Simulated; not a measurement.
# Phonon branches of EuS

EuS (space group Fm3̄m, No. 225), a = 5.883 Å. The plot shows phonons computed with PBEsol+U from force constants that density-functional perturbation theory gave on 4 × 4 × 4 wavevectors (a plane-wave cutoff of 420 eV and 12 × 12 × 12 k-points), at the computed lattice constants. The density of states beside it is slightly smoothed.

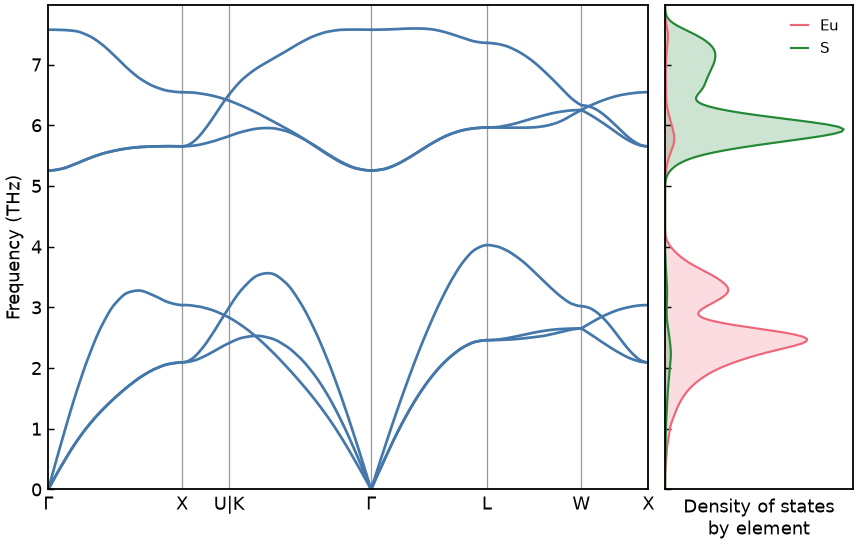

With two atoms in the primitive cell there are six branches, three of them acoustic. A gap from 4.03 to 5.25 THz parts the acoustic from the optical branches. Eu has most of the kinetic energy under the gap (about 95 %), S over it (about 95 %). The slopes of the acoustic branches next to Γ give speeds of sound towards X of 2.3 km/s for the two transverse waves and 4.7 km/s for the longitudinal one. Along Γ–X, for example, the two lowest branches coincide: they are the transverse acoustic pair, which reaches 2.09 THz at X. At 300 K the thermal energy kT corresponds to 6.25 THz; the harmonic heat capacity then reaches 95 % of the classical 3R per mole of atoms. The zero-point energy comes to 27.4 meV per atom.

The run is spin-polarised and ferromagnetic; other magnetic orders weren't compared here.

Cost of the run (DFPT phonons, PBEsol+U, spin-polarised, EuS, 2 atoms, k-mesh 12×12×12, cutoff 420 eV, q-mesh 4×4×4): 11 min of wall time on 4 threads of Arm Neoverse V2, shared host.
